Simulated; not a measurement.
# Formation energy of O_i in SnO₂

An O interstitial, placed in a void with 5 neighbours (O_i) in SnO₂ (P4₂/mnm), in a supercell of 72 atoms. The energies are PBEsol results of an electronic-structure code, at geometries from r²SCAN. Zero on the horizontal axis is the valence edge.

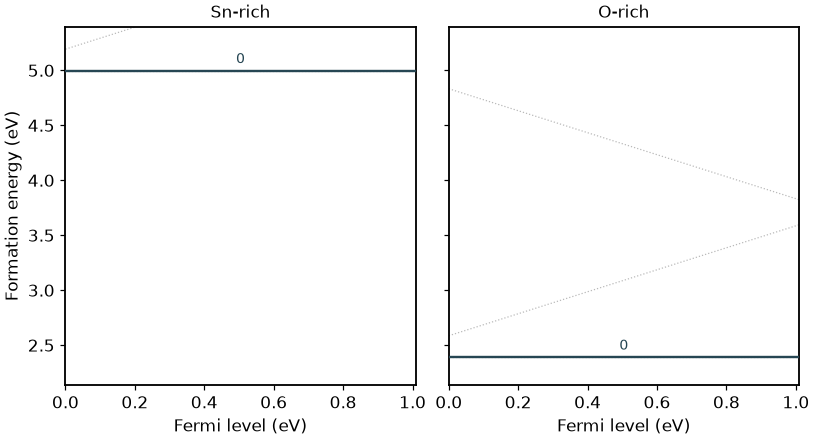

Of the charge states that were run, from +1 to −2, 0 is the lowest for every Fermi level in the gap, so no transition level lies there. Going from Sn-rich to O-rich conditions lowers all formation energies by 2.61 eV and leaves the transition levels where they are. Dotted lines continue the other charge states. Compounds other than the host aren't considered in these limits. Charge states from +1 to −2 were run. In charge state −2 carriers would sit in a band of the host, so it is left out. Only this site was run; in some charge states another one may be lower. Charged states carry corrections for the periodic images and the potential's zero, of up to 0.25 eV. The gap of 1.01 eV is that of PBEsol, which is as a rule too small; with a hybrid functional levels can move by several tenths of an eV too.

Unless a measurement is named, the values are calculated.

Measured cost of this study's runs, whether or not they are used above, all on 4 threads of Arm Neoverse V2, shared host:

| run | level | formula | atoms | charge | k-mesh | cutoff | wall time |
| --- | --- | --- | --- | --- | --- | --- | --- |
| SCF | PBEsol | Sn24O49 | 73 | -2 | 1×1×1 | 420 eV | 27 s |
| SCF | PBEsol, spin-polarised | Sn24O49 | 73 | -2 | 1×1×1 | 420 eV | 62 s |
| SCF | PBEsol, spin-polarised | Sn24O49 | 73 | -1 | 1×1×1 | 420 eV | 65 s |
| SCF | PBEsol | Sn24O49 | 73 | 0 | 1×1×1 | 420 eV | 29 s |
| SCF | PBEsol, spin-polarised | Sn24O49 | 73 | 0 | 1×1×1 | 420 eV | 67 s |
| SCF | PBEsol, spin-polarised | Sn24O49 | 73 | +1 | 1×1×1 | 420 eV | 76 s |
| SCF and bands | PBEsol | SnO2 | 6 | 0 | 2×2×3 | 420 eV | 2.8 s |
| place-levels (post-processing) | PBEsol | Sn24O49 | 73 | 0 | – | – | 0.3 s |

Each time is that of one step. Some steps read the files of earlier runs, which need not all be listed here.
